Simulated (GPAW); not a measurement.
# Band structure of KF

Carobbiite (KF), cubic, space group Fm3̄m (No. 225), with a = 5.344 Å. The bands below were taken from a PBE calculation by GPAW (a plane-wave cutoff of 600 eV). Dots are the computed points. Zero is the top of the valence band.

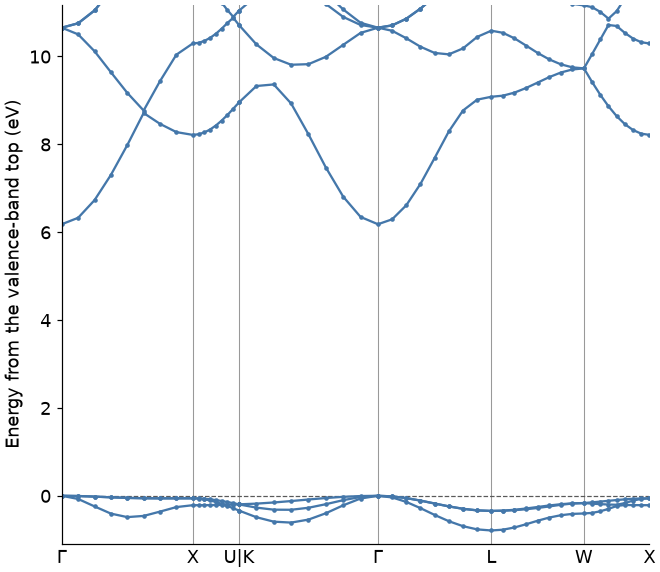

Both band edges lie at Γ on this path. The smallest gap on the path, 6.18 eV, is a vertical one to within 0.01 eV. The top valence bands (3 of them) reach down to −0.8 eV. PBE as a rule gives too small a gap, so the measured one is probably larger.

| point | highest filled (eV) | lowest empty (eV) | difference (eV) |
| --- | --- | --- | --- |
| Γ | 0.00 | 6.18 | 6.18 |
| X | −0.06 | 8.22 | 8.27 |
| U | −0.19 | 8.96 | 9.15 |
| K | −0.19 | 8.96 | 9.15 |
| L | −0.34 | 9.08 | 9.43 |
| W | −0.17 | 9.73 | 9.89 |

Wall times in the study that this comes from, which may hold more runs than are used here (GPAW, PBE, KF, 2 atoms, cutoff 600 eV), all on 4 MPI ranks of Intel Xeon Platinum 8259CL at 2.50GHz (Skylake/Cascade Lake), shared host:

| run | k-mesh | wall time |
| --- | --- | --- |
| SCF | 8×8×8 | 9.6 s |
| bands | – | 9.5 s |

Each time is that of one step. Some steps read the files of earlier runs, which need not all be listed here.
